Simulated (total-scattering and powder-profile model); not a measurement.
# Al₆C₃N₂: the same powder, randomly packed and textured

Al₆C₃N₂ (space group R3m, No. 160), a = 3.248 Å and c = 40.030 Å. The lines were simulated for Cu Kα₁ and Kα₂ radiation, once for crystallites that point in all directions alike and once for a sample with a preferred orientation. Lines that stand closer than their width are drawn as one, and each pattern is scaled to its own strongest.

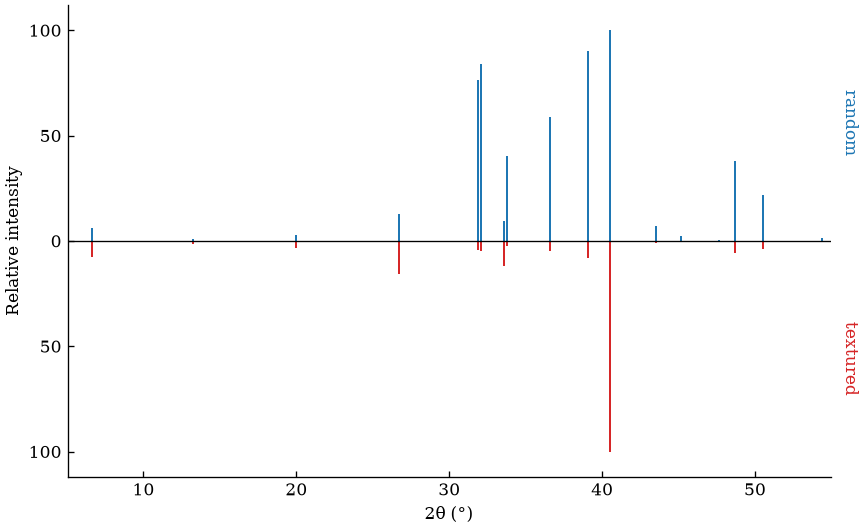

(1 0 10) at 39.1° changes most, from 90 % to 8 % of the strongest peak. The texture follows the March–Dollase function with parameter 0.5, under 1: crystallites lie mostly with (001) planes (on hexagonal axes) parallel to the sample's surface, as plates do, and reflections of planes near to them gain. All lines stay in place. Only the intensities mislead, for instance when they are used to find atomic positions or phase fractions.
